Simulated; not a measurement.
# Anharmonic phonons and stability of InP (F-43m), part 2 of 2

Aim: the vibrations and stability of InP with thermal and zero-point motion included.

DFT PBE, scalar-relativistic, plane waves, PAW; PAW set soft_1.

So far. Step 2 (Probe on a coarse mesh): The start is under 3.3 GPa at this level and looks like an insulator or semiconductor on this mesh. Step 5 (Relaxing to small residual forces and stress): The residual pressure is 0.0037 GPa, small enough for phonons. The relaxed cell has a = 5.960 Å (conventional setting).

The database entry behind the starting cell differs from later determinations by our own check (0.1 to 0.3 % short, probably kX units), so it need not match the best structure at ambient conditions.

## Step 6: Sampling the crystal at temperature

Harmonic theory ignores how far atoms move; here frames sampled at temperature supply the forces, and the run stops at an error target or a frame limit.

The input, input.yaml:

```yaml
crystal:
  lattice:
    - [0.0, 2.9797762504, 2.9797762504]
    - [2.9797762504, 0.0, 2.9797762504]
    - [2.9797762504, 2.9797762504, 0.0]
  atoms:
    - { symbol: In, position: [0.0, 0.0, 0.0] }
    - { symbol: P, position: [0.25, 0.25, 0.25] }
kpoints:
  mp_grid: { grid: [6, 6, 6] }
hamiltonian:
  xc: pbe
  pseudopotentials: { kind: paw, paw: { folder: soft_1 } }
scf:
  occupations: { method: fixed }
  lower_state_search: "off"
output:
  stress: true
  eigenvalues: true
phonons:
  method: fd
  dielectric: false
  supercell: [2, 2, 2]
  temperatures: { t_max: 1000, t_step: 50 }
  qpath:
    path:
      - [[0.0, 0.0, 0.0], [-0.5, -0.5, 0.0], [-0.375, -0.375, 0.25]]
      - [[-0.375, 0.0, 0.375], [0.0, 0.0, 0.0], [0.0, 0.0, 0.5], [-0.5, -0.25, 0.25], [-0.5, -0.5, 0.0]]
    npoints: 10
  self_consistent:
    temperatures: [50.0, 200.0, 400.0, 800.0]
    max_frames: 96
    max_frequency_error: 3.0
```

Launch:

```sh
$ dft run input.yaml --threads 8 --pin off --max-ram 16384MiB --backend cpu --events-out ev --progress --plain --runs-dir out
```

Numbers of over 12 decimals in the logs are rounded to 6 here.

Log:

```text
[...]
Crystal: 16 atoms, lattice volume = 423.322 Å³
Basis set: ecut = 420 eV, 8363 PW (Γ), exchange–correlation on 120×120×120 points (8 copies of the dense FFT grid, shifted against one another)
Bands: 88, of which v1, the nominal top of the filled ones, is band 72 counted from 1 (71 counted from 0)
Symmetry: 192 space group operations
k-points: 4 of 27 (time reversal used)
[...]
SCF iter   1: F=—  HF=-50832.510639 eV  |F-HF|=—  |Δ(HF+E_count)|=         —  Δρ=5.12e-8  dr2=1.19e-11  ethr=1.00e-12  ⟨swp⟩=3.0  Hψ=896  notcnv=0
[...]
SCF iter   2: F=-50832.510639 eV  HF=-50832.510639 eV  |F-HF|=0.00e0  |Δ(HF+E_count)|=  1.46e-11  Δρ=2.38e-8  dr2=2.13e-12  ethr=1.00e-12  ⟨swp⟩=4.0  Hψ=1026  notcnv=0
SCF 1 converged in 2 iterations: F = -50832.510639 eV  dr2 = 2.13e-12
[...]
Symmetry: 4 space group operations
k-points: 8 of 27 (time reversal used)
[...]
SCF iter   8: F=-50832.510614 eV  HF=-50832.510614 eV  |F-HF|=7.28e-12  |Δ(HF+E_count)|=  2.18e-11  Δρ=1.37e-8  dr2=1.01e-12  ethr=1.00e-12  ⟨swp⟩=6.8  Hψ=2954  notcnv=0
SCF 2 converged in 8 iterations: F = -50832.510614 eV  dr2 = 1.01e-12
[...]
SCF iter   7: F=-50832.510611 eV  HF=-50832.510611 eV  |F-HF|=7.28e-12  |Δ(HF+E_count)|=    0.00e0  Δρ=2.24e-8  dr2=2.58e-12  ethr=1.00e-12  ⟨swp⟩=7.4  Hψ=3365  notcnv=0
SCF 3 converged in 7 iterations: F = -50832.510611 eV  dr2 = 2.58e-12
[...]
── the supercell at rest and the probe, ahead of the frames of phonons at temperature ──
Symmetry: 1 space group operations
k-points: 14 of 27 (time reversal used)
[...]
SCF iter   1: F=—  HF=-50834.186333 eV  |F-HF|=—  |Δ(HF+E_count)|=         —  Δρ=3.31e-2  dr2=6.87e0  ethr=3.10e-3  ⟨swp⟩=5.0  Hψ=3857  notcnv=0  defer=163
[...]
SCF iter  10: F=-50832.510639 eV  HF=-50832.510639 eV  |F-HF|=4.95e-10  |Δ(HF+E_count)|=   3.67e-9  Δρ=2.93e-7  dr2=7.35e-10  ethr=1.11e-12  ⟨swp⟩=5.0  Hψ=4040  notcnv=0
SCF 1 converged in 10 iterations: F = -50832.510639 eV  dr2 = 7.35e-10
[...]
SCF iter   1: F=—  HF=-50834.186331 eV  |F-HF|=—  |Δ(HF+E_count)|=         —  Δρ=3.31e-2  dr2=6.87e0  ethr=3.10e-3  ⟨swp⟩=5.1  Hψ=3936  notcnv=0  defer=163
[...]
SCF iter  10: F=-50832.509005 eV  HF=-50832.509005 eV  |F-HF|=5.24e-10  |Δ(HF+E_count)|=   7.50e-9  Δρ=2.19e-7  dr2=4.53e-10  ethr=1.11e-12  ⟨swp⟩=5.0  Hψ=4074  notcnv=0
SCF 2 converged in 10 iterations: F = -50832.509005 eV  dr2 = 4.53e-10
[...]
── population 1 of phonons at temperature: 8 frames at 800 K, the first ──
── frame 1/8 of population 1 ──
[...]
SCF iter   1: F=—  HF=-50832.204536 eV  |F-HF|=—  |Δ(HF+E_count)|=         —  Δρ=3.28e-2  dr2=7.05e0  ethr=3.10e-3  ⟨swp⟩=6.1  Hψ=4592  notcnv=0  defer=184
[...]
SCF iter  11: F=-50830.444681 eV  HF=-50830.444681 eV  |F-HF|=4.37e-10  |Δ(HF+E_count)|=   6.44e-9  Δρ=3.50e-7  dr2=9.57e-10  ethr=1.11e-12  ⟨swp⟩=6.0  Hψ=4752  notcnv=0
SCF 1 converged in 11 iterations: F = -50830.444681 eV  dr2 = 9.57e-10
[...]
── frame 2/8 of population 1 ──
SCF iter   1: F=—  HF=-50832.416319 eV  |F-HF|=—  |Δ(HF+E_count)|=         —  Δρ=3.26e-2  dr2=6.98e0  ethr=3.10e-3  ⟨swp⟩=5.9  Hψ=4415  notcnv=0  defer=183
[...]
SCF iter  11: F=-50830.676584 eV  HF=-50830.676584 eV  |F-HF|=1.75e-10  |Δ(HF+E_count)|=   5.22e-9  Δρ=3.01e-7  dr2=7.81e-10  ethr=1.11e-12  ⟨swp⟩=6.0  Hψ=4480  notcnv=0
SCF 1 converged in 11 iterations: F = -50830.676584 eV  dr2 = 7.81e-10
[...]
── frame 3/8 of population 1 ──
SCF iter   1: F=—  HF=-50832.902728 eV  |F-HF|=—  |Δ(HF+E_count)|=         —  Δρ=3.31e-2  dr2=7.12e0  ethr=3.10e-3  ⟨swp⟩=6.0  Hψ=4510  notcnv=0  defer=181
[...]
SCF iter  10: F=—  HF=-50831.138562 eV  |F-HF|=—  |Δ(HF+E_count)|=   4.74e-8  Δρ=7.20e-7  dr2=4.55e-9  ethr=2.75e-11  ⟨swp⟩=2.4  Hψ=1860  notcnv=0  defer=191
[...]
SCF iter   4: F=—  HF=-50829.728563 eV  |F-HF|=—  |Δ(HF+E_count)|=   1.38e-2  Δρ=8.55e-4  dr2=5.18e-3  ethr=5.71e-5  ⟨swp⟩=2.8  Hψ=1557  notcnv=0  defer=196
[...]
SCF iter  12: F=-50829.733690 eV  HF=-50829.733690 eV  |F-HF|=7.28e-12  |Δ(HF+E_count)|=  7.57e-10  Δρ=1.38e-7  dr2=1.67e-10  ethr=1.11e-12  ⟨swp⟩=5.0  Hψ=3867  notcnv=0
SCF 1 converged in 12 iterations: F = -50829.733690 eV  dr2 = 1.67e-10
[...]
── frame 7/8 of population 6 ──
SCF iter   1: F=—  HF=-50831.205389 eV  |F-HF|=—  |Δ(HF+E_count)|=         —  Δρ=3.11e-2  dr2=6.44e0  ethr=3.10e-3  ⟨swp⟩=5.7  Hψ=4525  notcnv=0  defer=179
[...]
SCF iter  12: F=-50829.626320 eV  HF=-50829.626320 eV  |F-HF|=3.42e-10  |Δ(HF+E_count)|=   1.94e-9  Δρ=2.49e-7  dr2=6.50e-10  ethr=1.11e-12  ⟨swp⟩=5.1  Hψ=4045  notcnv=0
SCF 1 converged in 12 iterations: F = -50829.626320 eV  dr2 = 6.50e-10
── frame 8/8 of population 6 ──
SCF iter   1: F=—  HF=-50831.287839 eV  |F-HF|=—  |Δ(HF+E_count)|=         —  Δρ=3.17e-2  dr2=6.70e0  ethr=3.10e-3  ⟨swp⟩=5.8  Hψ=4448  notcnv=0  defer=180
[...]
--- Phonons at temperature: the self-consistent harmonic approximation ---
  40 frames of 16 atoms (2×2×2 cells), in populations of 8, 8 at 800 K and 8 at 400 K and 8 at 200 K and 8 at 50 K: nothing lacks frames
  at 50 K
    the largest error of a frequency is 0.02 times what was asked for; the fitted model misses 1.9 % of the forces, every mode counted alike and far frames for less, of frames that it was not fitted to; the frames count as 8.1 of this Gaussian
    softest of the free energy's second derivatives: 52.69 ± 0.05 cm⁻¹ at q 0.0000 0.5000 0.0000; not told ahead of this temperature's last population
    the crystal stands in this phase at this temperature, as far as these wave vectors tell
    the ions' mean positions are those at rest
    free energy -6353.994916 ± 0.000008 eV a cell, of which vibrations 0.068914; entropy 9.143 ± 0.006 J/(mol·K) of cells
      by the supercell's own 45 modes alone, which lack the rigid motions: not to be laid beside figures on a mesh. There are none: the force constants hold no dipole–dipole term between the supercell's wave vectors
      the supercell's own free energy is the best Gaussian's, an upper bound on the crystal's: what lies beyond it on the fitted surface stands below, to be added
    pressure 0.2109 ± 0.0054 GPa; at rest -0.0135, so that the ions' motion makes +0.2244
      stress (GPa, positive in compression): xx 0.2109 ± 0.0054, yy 0.2109 ± 0.0054, zz 0.2109 ± 0.0054, yz -0.0000 ± 0.0000, xz -0.0000 ± 0.0000, xy 0.0000 ± 0.0000
[...]
beyond the Gaussian, in the hollow that it stands in and those that the ions reach from there, by exact statistics on the surface that is fitted to the frames (rings of 18 beads):
      free energy -0.000072 ± 0.000014 eV a cell
      leaving out a pair of frames, or group of many, changes the fitted energy by up to 0.00 k_B T, T the rings' temperature (one standard deviation); of these ± those of the frequencies lack the bias that few frames leave, and those of the mean squares the mean places' part of it
      pressure -0.0009 ± 0.0006 GPa; with it, by the rings' own mean, 0.2100 ± 0.0041, so that the ions' motion makes +0.2235: by the supercell's own 45 modes alone, as the Gaussian's
      mean square displacement, over the three axes, of site 1 from 0, P, the most changed: 0.00872 ± 0.00002 Å², of which +0.00006 beyond the Gaussian's
      softest frequency by how far the rings' centres move (above zero always: no sign of whether the crystal stands): 52.69 ± 0.05 cm⁻¹ at q 0.5000 0.5000 0.5000
    frequencies (cm⁻¹; below zero: imaginary; ±: error) of the harmonic crystal, of the Gaussian, of the free energy's second derivatives, each in its own ascending order
      q 0.0000 0.0000 0.0000
           284.42      284.60 ±  0.12      282.52 ±  0.12
           284.42      284.60 ±  0.12      282.52 ±  0.12
           284.42      284.60 ±  0.12      282.52 ±  0.12
      q 0.0000 0.0000 0.5000, and 3 like it
            53.43       52.83 ±  0.04       52.69 ±  0.05
            53.43       52.83 ±  0.04       52.69 ±  0.05
           158.14      158.07 ±  0.08      157.56 ±  0.09
           289.99      290.28 ±  0.09      288.56 ±  0.34
           289.99      290.28 ±  0.09      288.56 ±  0.34
           312.21      312.40 ±  0.06      311.35 ±  0.12
      q 0.0000 0.5000 0.5000, and 2 like it
            66.33       65.63 ±  0.04       65.36 ±  0.04
            66.33       65.63 ±  0.04       65.36 ±  0.04
           170.47      170.44 ±  0.07      169.91 ±  0.61
           298.95      299.39 ±  0.07      297.94 ±  0.16
           298.95      299.39 ±  0.07      297.94 ±  0.16
           305.96      305.95 ±  0.15      304.94 ±  0.15
  at 200 K
[...]
the ions' mean positions are those at rest
[...]
pressure 0.2185 ± 0.0108 GPa; at rest -0.0135, so that the ions' motion makes +0.2320
[...]
free energy -0.000344 ± 0.000044 eV a cell
[...]
q 0.0000 0.0000 0.0000
           284.42      283.62 ±  0.13      278.50 ±  0.20
           284.42      283.62 ±  0.13      278.50 ±  0.20
           284.42      283.62 ±  0.13      278.50 ±  0.20
      q 0.0000 0.0000 0.5000, and 3 like it
            53.43       52.88 ±  0.04       52.45 ±  0.04
            53.43       52.88 ±  0.04       52.45 ±  0.04
           158.14      157.59 ±  0.08      156.28 ±  0.10
           289.99      289.17 ±  0.06      285.10 ±  0.07
           289.99      289.17 ±  0.06      285.10 ±  0.07
           312.21      311.24 ±  0.08      309.07 ±  0.09
      q 0.0000 0.5000 0.5000, and 2 like it
[...]
at 400 K
[...]
the ions' mean positions are those at rest
[...]
pressure 0.3247 ± 0.0172 GPa; at rest -0.0135, so that the ions' motion makes +0.3382
[...]
free energy -0.001470 ± 0.000065 eV a cell
[...]
q 0.0000 0.0000 0.0000
[...]
q 0.0000 0.0000 0.5000, and 3 like it
[...]
q 0.0000 0.5000 0.5000, and 2 like it
[...]
at 800 K
[...]
the ions' mean positions are those at rest
[...]
pressure 0.6104 ± 0.0288 GPa; at rest -0.0135, so that the ions' motion makes +0.6239
[...]
8 configuration(s) of the rings are solved and fitted beside the frames
      free energy -0.006304 ± 0.000398 eV a cell
[...]
q 0.0000 0.0000 0.0000
[...]
q 0.0000 0.0000 0.5000, and 3 like it
[...]
289.99      285.44 ±  0.37      270.65 ±  0.69
           312.21      307.50 ±  0.92      299.36 ±  1.24
      q 0.0000 0.5000 0.5000, and 2 like it
            66.33       65.03 ±  0.51       61.70 ±  0.62
            66.33       65.03 ±  0.51       61.70 ±  0.62
           170.47      166.98 ±  0.74      162.24 ±  0.89
           298.95      294.30 ±  0.49      282.50 ±  0.73
           298.95      294.30 ±  0.49      282.50 ±  0.73
           305.96      300.81 ±  0.91      292.78 ±  1.12
[key lines of the parts left out:]
SCF converged after 11 iterations
Fermi energy:    6.612663 eV
P = ⅓ Tr σ = -0.7767 GPa (-7.767 kbar)
```

It took 6.2 min on 8 threads of Arm Neoverse V2, shared host; peak memory 1.8 GiB; 48 min of CPU time.

Numbers from this step:

| Property | Result |
| --- | --- |
| point group | -43m |
| frames solved | 48 |
| pressure of the lattice at rest | -0.01350 GPa |

50 K; each column in its own order of rank; one wavevector of each set of like ones; translations left out; no LO-TO term. Modes at 50K, by row:

```tsv
q1	q2	q3	rank	harmonic (cm⁻¹)	gaussian (cm⁻¹)	gaussian error (cm⁻¹)	hessian (cm⁻¹)	hessian error (cm⁻¹)	path integral (cm⁻¹)	path integral error (cm⁻¹)
0	0	0	1	284.4	284.6	0.1	282.5	0.1	282.6	0.3
0	0	0	2	284.4	284.6	0.1	282.5	0.1	282.6	0.3
0	0	0	3	284.4	284.6	0.1	282.5	0.1	282.6	0.3
0	0	0.5	1	53.4	52.8	0	52.7	0.1	52.7	0
0	0	0.5	2	53.4	52.8	0	52.7	0.1	52.7	0
0	0	0.5	3	158.1	158.1	0.1	157.6	0.1	157.5	0.1
0	0	0.5	4	290	290.3	0.1	288.6	0.3	288.4	0.2
0	0	0.5	5	290	290.3	0.1	288.6	0.3	288.4	0.2
0	0	0.5	6	312.2	312.4	0.1	311.4	0.1	311.6	0.4
0	0.5	0.5	1	66.3	65.6	0	65.4	0	65.4	0.1
0	0.5	0.5	2	66.3	65.6	0	65.4	0	65.4	0.1
0	0.5	0.5	3	170.5	170.4	0.1	169.9	0.6	169.9	0.1
0	0.5	0.5	4	299	299.4	0.1	297.9	0.2	297.9	0.2
0	0.5	0.5	5	299	299.4	0.1	297.9	0.2	297.9	0.2
0	0.5	0.5	6	306	306	0.2	304.9	0.2	304.6	0.2
```

200 K; each column in its own order of rank; one wavevector of each set of like ones; translations left out; no LO-TO term. Modes at 200K, by row:

```tsv
q1	q2	q3	rank	harmonic (cm⁻¹)	gaussian (cm⁻¹)	gaussian error (cm⁻¹)	hessian (cm⁻¹)	hessian error (cm⁻¹)	path integral (cm⁻¹)	path integral error (cm⁻¹)
0	0	0	1	284.4	283.6	0.1	278.5	0.2	278.1	0.4
0	0	0	2	284.4	283.6	0.1	278.5	0.2	278.1	0.4
0	0	0	3	284.4	283.6	0.1	278.5	0.2	278.1	0.4
0	0	0.5	1	53.4	52.9	0	52.4	0	52.4	0
0	0	0.5	2	53.4	52.9	0	52.4	0	52.4	0
0	0	0.5	3	158.1	157.6	0.1	156.3	0.1	156.3	0.3
0	0	0.5	4	290	289.2	0.1	285.1	0.1	285.1	0.5
0	0	0.5	5	290	289.2	0.1	285.1	0.1	285.1	0.5
0	0	0.5	6	312.2	311.2	0.1	309.1	0.1	309.1	0.4
0	0.5	0.5	1	66.3	65.8	0.1	65	0.1	65	0.1
0	0.5	0.5	2	66.3	65.8	0.1	65	0.1	65	0.1
0	0.5	0.5	3	170.5	169.8	0.1	168.5	0.1	168.2	0.2
0	0.5	0.5	4	299	298.2	0.2	294.9	0.2	295.2	0.3
0	0.5	0.5	5	299	298.2	0.2	294.9	0.2	295.2	0.3
0	0.5	0.5	6	306	304.8	0.2	302.7	0.3	303.1	0.5
```

400 K; each column in its own order of rank; one wavevector of each set of like ones; translations left out; no LO-TO term. Modes at 400K, by row:

```tsv
q1	q2	q3	rank	harmonic (cm⁻¹)	gaussian (cm⁻¹)	gaussian error (cm⁻¹)	hessian (cm⁻¹)	hessian error (cm⁻¹)	path integral (cm⁻¹)	path integral error (cm⁻¹)
0	0	0	1	284.4	282.4	0.1	272.8	0.7	272	0.8
0	0	0	2	284.4	282.4	0.1	272.8	0.7	272	0.8
0	0	0	3	284.4	282.4	0.1	272.8	0.7	272	0.8
0	0	0.5	1	53.4	52.5	0.1	51.7	0.1	51.7	0.1
0	0	0.5	2	53.4	52.5	0.1	51.7	0.1	51.7	0.1
0	0	0.5	3	158.1	156.9	0.1	154.4	0.2	154.2	0.2
0	0	0.5	4	290	287.8	0.1	280.1	0.3	279.4	0.5
0	0	0.5	5	290	287.8	0.1	280.1	0.3	279.4	0.5
0	0	0.5	6	312.2	309.6	0.2	305.4	0.2	304.7	0.5
0	0.5	0.5	1	66.3	65.6	0.1	63.9	0.2	63.9	0.1
0	0.5	0.5	2	66.3	65.6	0.1	63.9	0.2	63.9	0.1
0	0.5	0.5	3	170.5	168.9	0.2	166.5	0.3	166.2	0.3
0	0.5	0.5	4	299	296.7	0.3	290.6	0.3	289.6	0.4
0	0.5	0.5	5	299	296.7	0.3	290.6	0.3	289.6	0.4
0	0.5	0.5	6	306	303.4	0.2	299.3	0.2	298.7	0.5
```

800 K; each column in its own order of rank; one wavevector of each set of like ones; translations left out; no LO-TO term. Modes at 800K, by row:

```tsv
q1	q2	q3	rank	harmonic (cm⁻¹)	gaussian (cm⁻¹)	gaussian error (cm⁻¹)	hessian (cm⁻¹)	hessian error (cm⁻¹)	path integral (cm⁻¹)	path integral error (cm⁻¹)
0	0	0	1	284.4	279.7	0.4	261.1	0.9	255.8	1.7
0	0	0	2	284.4	279.7	0.4	261.1	0.9	255.8	1.7
0	0	0	3	284.4	279.7	0.4	261.1	0.9	255.8	1.7
0	0	0.5	1	53.4	51.6	0.2	49.9	0.2	50	0.2
0	0	0.5	2	53.4	51.6	0.2	49.9	0.2	50	0.2
0	0	0.5	3	158.1	154.9	0.4	150	0.6	148.7	0.4
0	0	0.5	4	290	285.4	0.4	270.7	0.7	266.6	1.1
0	0	0.5	5	290	285.4	0.4	270.7	0.7	266.6	1.1
0	0	0.5	6	312.2	307.5	0.9	299.4	1.2	298	0.9
0	0.5	0.5	1	66.3	65	0.5	61.7	0.6	61.5	0.3
0	0.5	0.5	2	66.3	65	0.5	61.7	0.6	61.5	0.3
0	0.5	0.5	3	170.5	167	0.7	162.2	0.9	160.9	0.7
0	0.5	0.5	4	299	294.3	0.5	282.5	0.7	279.5	1
0	0.5	0.5	5	299	294.3	0.5	282.5	0.7	279.5	1
0	0.5	0.5	6	306	300.8	0.9	292.8	1.1	290.9	0.7
```

By temperature, by row:

```tsv
T (K)	verdict	pressure (GPa)	error (GPa)	vibrational free energy (eV/cell)	entropy (J/mol-cell/K)	free energy beyond the Gaussian (eV/cell)	mean-square displacement of the first In, sum over three axes, rings (Å²)	rings doubtful
50	stable	0.2109	0.0054	0.06891	9.143	-7.21e-5	0.006602	false
200	stable	0.2185	0.011	0.02598	44.21	-3.44e-4	0.02068	false
400	stable	0.3247	0.017	-0.09862	73.36	-0.00147	0.04186	false
800	stable	0.6104	0.029	-0.476	105.3	-0.0063	0.08963	false
```

The lowest frequency on the supercell's wavevectors (translations apart) by temperature:

```tsv
temperature (K)	harmonic (cm⁻¹)	gaussian (cm⁻¹)	hessian (cm⁻¹)	path integral (cm⁻¹)
50	53.4	52.8	52.7	52.7
200	53.4	52.9	52.5	52.4
400	53.4	52.5	51.7	51.7
800	53.4	51.6	49.9	50.0
```

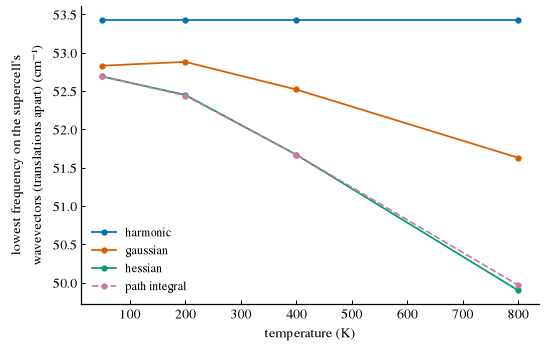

Lowest frequency on the supercell's wavevectors (translations apart), plotted against temperature.

Free-energy Hessian at 800 K, interpolated by phonopy, no LO-TO term. The phonon branches at the labelled points (cm⁻¹):

```tsv
point	branch 1	branch 2	branch 3	branch 4	branch 5	branch 6
Γ	0	0	0	261	261	261
X	62	62	162	282	282	293
U	59	97	147	279	282	295
jump to K	59	97	147	279	282	295
Γ	0	0	0	261	261	261
L	50	50	150	271	271	299
W	73	101	141	280	284	294
X	62	62	162	282	282	293
```

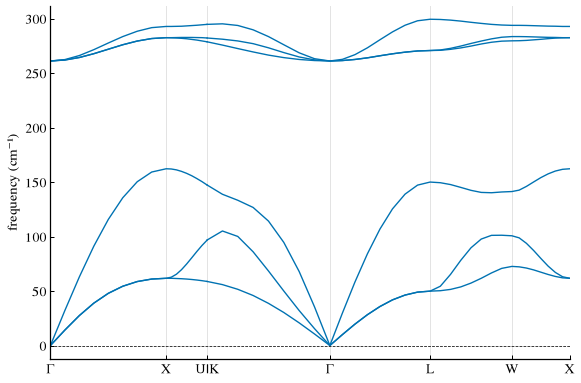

Phonon branches along the path.

The lowest frequency on the supercell's wavevectors (translations apart) is 53.4 cm⁻¹ at 200 K (harmonic); 52.9 cm⁻¹ at 200 K (gaussian); 52.5 cm⁻¹ at 200 K (hessian). The highest branch reaches 299 cm⁻¹ on this path, at L.

## Step 7: Outcome

* 50 K: stable; softest mode 52.7 cm⁻¹ (harmonic 53.4); pressure 0.211 GPa
* 200 K: stable; softest mode 52.5 cm⁻¹ (harmonic 53.4); pressure 0.218 GPa
* 400 K: stable; softest mode 51.7 cm⁻¹ (harmonic 53.4); pressure 0.325 GPa
* 800 K: stable; softest mode 49.9 cm⁻¹ (harmonic 53.4); pressure 0.610 GPa

At fixed cell InP is judged stable at 50 K, stable at 200 K, stable at 400 K and stable at 800 K. The crystal is harmonically stable on these wavevectors; at fixed cell its lowest frequency is 53.4 cm⁻¹ in the harmonic picture and 49.9 cm⁻¹ from the free energy at 800 K. At 800 K the largest relative shift among harmonically stable modes above 20 cm⁻¹ that exceeds three times its error is at q = (0, 0, 0): 284 cm⁻¹ becomes 261 ± 0.9 cm⁻¹, matching modes by rank. The pressure column includes -0.014 GPa of the lattice at rest on the supercell's coarser k-mesh; in the Gaussian the ions' motion adds +0.62 GPa at 800 K, from the supercell's own modes alone. The cell is held fixed, the 16-atom supercell samples only its own wavevectors, and LO–TO splitting and linewidths are not included; the verdicts are statistical.

[Logs are printed without paths, hosts, clocks, repeated set-up lines and the standing remarks that a program may print on its own settings, such as how far it seeks lower states.]

[Hosts, paths, dates, database ids (printed as entryN), source tags and the programs' standing remarks are cut or masked in the printed files.]

[A step with changed settings may run another functional than the one named; its input shows which.]
